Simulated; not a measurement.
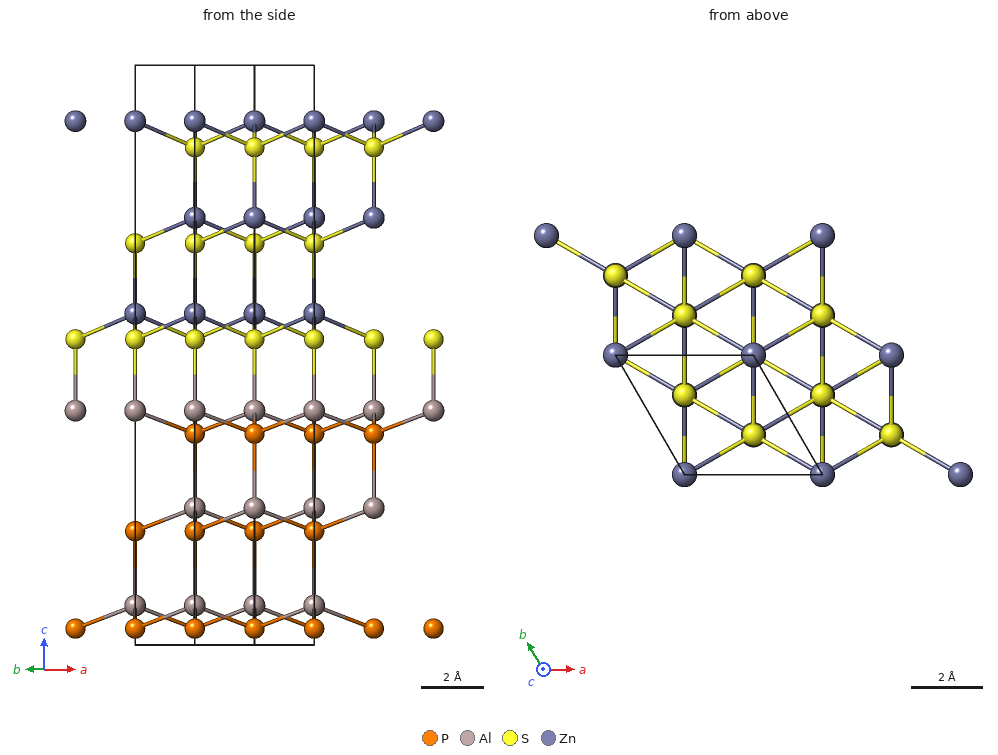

A ball-and-stick picture of a periodic stack of two materials, seen from the side and from above; the box is the simulation cell in a reduced setting, and 2×2 cells are drawn in the plane (a layer on the cell's face shows at both ends).

Q: Describe the two parts of the stack.

A: AlP (1 1 1) (F-43m, 6 atoms) and ZnS (1 1 1) (F-43m, 6 atoms).

Q: Give the in-plane cell and the period of the stack.

A: The in-plane vectors are 3.89 and 3.89 Å long, those of AlP, to which ZnS is strained; the stack repeats after 18.9 Å.

The atoms and the stacking vector were relaxed with the program, DFT PBE, scalar-relativistic, plane waves, PAW, the in-plane cell held. The two parents, named as they started, are listed structures, not always the stable forms, and thin layers can change their stacking on relaxation.

Run time: the PBE cell relaxation behind this (12 atoms in its input) needed 14 min of wall time on one thread of Intel Xeon at 2.5 GHz (Skylake/Cascade Lake), with a peak memory of 0.8 GiB. The host was shared with other jobs. The program was a development build.
